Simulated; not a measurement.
# YCo2Si2: one candidate structure

Where does YCo2Si2 go from the start given, structure listed in a database for this formula (I4/mmm, No. 139)?

Method: DFT PBE, scalar-relativistic, plane waves, PAW.

**1. The structure to begin with**

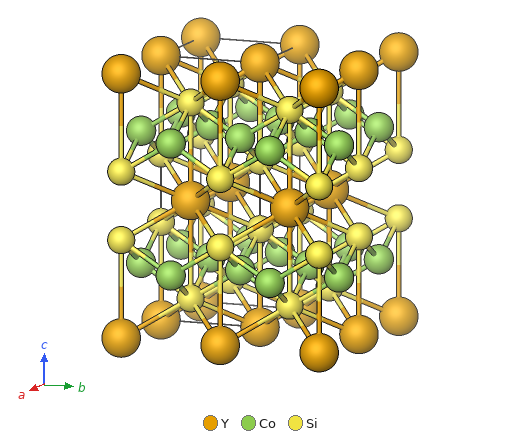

Start, viewed slightly off an axis; yttrium amber, cobalt green, silicon yellow. 2×2×1 cells are drawn. Atoms on the faces are drawn again on the opposite ones. The cell drawn here is the conventional one.

Coordinates:

```xyz
5
Lattice="-1.9269 1.9269 4.8557 1.9269 -1.9269 4.8557 1.9269 1.9269 -4.8557" Properties=species:S:1:pos:R:3 pbc="T T T"
Y     0.0000    0.0000    0.0000
Co    0.0000    1.9269    2.4278
Co    1.9269    0.0000    2.4278
Si    0.0000    0.0000    6.1133
Si    0.0000    0.0000    3.5980
```

**2. A first look at the start**

input.yaml reads:

```yaml
crystal:
  lattice:
    - [-1.9269277554, 1.9269277554, 4.8556813244]
    - [1.9269277554, -1.9269277554, 4.8556813244]
    - [1.9269277554, 1.9269277554, -4.8556813244]
  atoms:
    - { symbol: "Y", position: [0.0, 0.0, 0.0] }
    - { symbol: Co, position: [0.75, 0.25, 0.5], spin: 3.0 }
    - { symbol: Co, position: [0.25, 0.75, 0.5], spin: 3.0 }
    - { symbol: Si, position: [0.62950376, 0.62950376, 0.0] }
    - { symbol: Si, position: [0.37049624, 0.37049624, 0.0] }
basis:
  ecutwfc: 420
kpoints:
  mp_grid: { grid: [6, 6, 6] }
hamiltonian:
  xc: pbe
scf:
  occupations: { method: gaussian, width: 0.1 }
  lower_state_search: "off"
output:
  forces: true
  stress: true
  eigenvalues: true
  populations: true
magnetization:
  spin_polarized: true
```

The run is started by

```console
$ dft run input.yaml --threads 1 --pin off --max-ram 2560MiB --backend cpu --events-out ev --progress --plain --runs-dir out
```

The program printed, cut to the lines that bear on the results:

```text
Warning: RAYON_NUM_THREADS=1 ignored (pool sized by the plan → 1); use --threads N
[...]
Pseudopotentials: kind: paw
Pseudopotential: Y, paw, valence charge 11, recommended cutoff 420 eV (normal), Y.paw
Pseudopotential: Co, paw, valence charge 17, recommended cutoff 420 eV (normal), Co.paw
Pseudopotential: Si, paw, valence charge 4, recommended cutoff 420 eV (normal), Si.paw
Functional definition: PBE
[...]
Crystal: 5 atoms, lattice volume = 72.118 Å³
Basis set: ecut = 420 eV, 1413 PW (Γ), FFT grids on a1+a3, a2+a3, a3, exchange–correlation on 54×54×80 points (8 copies of the dense FFT grid, shifted against one another)
Bands: 36, of which v1, the nominal top of the filled ones, is band 27 counted from 1 (26 counted from 0)
Symmetry: 16 space group operations
Space group: I4/mmm (ITA 139), of the structure as read, at distance tolerance 4.2e-5 Å
[...]
WARN: the starting moments were not kept: the SCF closed with an absolute magnetisation of 4.0e-6 μB, where they sum to 6 μB in size (2 sites). That is at most 0.1 of that sum. Measured as dr2_m measures the in/out step, that magnetisation stands 5.0e-12 eV from none, at or under the [...]
E sigma→0 (E₀):  -15376.759991 eV
Entropy (-TS):   -0.007965 eV (-1.593 meV/atom)
Fermi energy:    14.030637 eV
[...]
--- Forces (eV/Å), atoms counted from 1 ---
  atom   1  Y      0.00000000     0.00000000     0.00000000
  atom   2  Co     0.00000000    -0.00000000     0.00000000
  atom   3  Co     0.00000000    -0.00000000     0.00000000
  atom   4  Si     0.00000000     0.00000000    -0.22992319
  atom   5  Si    -0.00000000    -0.00000000     0.22992319
[...]
--- Stress (GPa, compression-positive) ---
        3.029904      -0.000000      -0.000000
       -0.000000       3.029904      -0.000000
       -0.000000      -0.000000       2.706324
  P = ⅓ Tr σ = 2.9220 GPa (29.220 kbar)
--- Band table (eV; the first three rows and the last of 60) ---
[...]
--- Löwdin populations: 5 sites ---
  site symbol       q [e]    m [muB]
     0      Y     10.7316     0.0000
     1     Co     16.5779    -0.0000
     2     Co     16.5779    -0.0000
     3     Si      4.2859    -0.0000
     4     Si      4.2859    -0.0000
  spilling = 0.010205 (of n_electrons = 53.000000)
```

It took 17 s on 1 thread of Arm Neoverse V2, shared host; peak memory 0.41 GiB.

By site:

```tsv
atom	Löwdin electrons
Y1	10.73
Co2	16.58
Co3	16.58
Si4	4.29
Si5	4.29
```

The Löwdin counts miss 0.54 of the 53 electrons, which the atomic orbitals do not span, so they are no charges.

The probe gives pressure 2.9 GPa, largest force 0.23 eV/Å, gap on this mesh none (metal). By this gap the next run takes a mesh of 14×14×14.

[end of part 1 of 3]
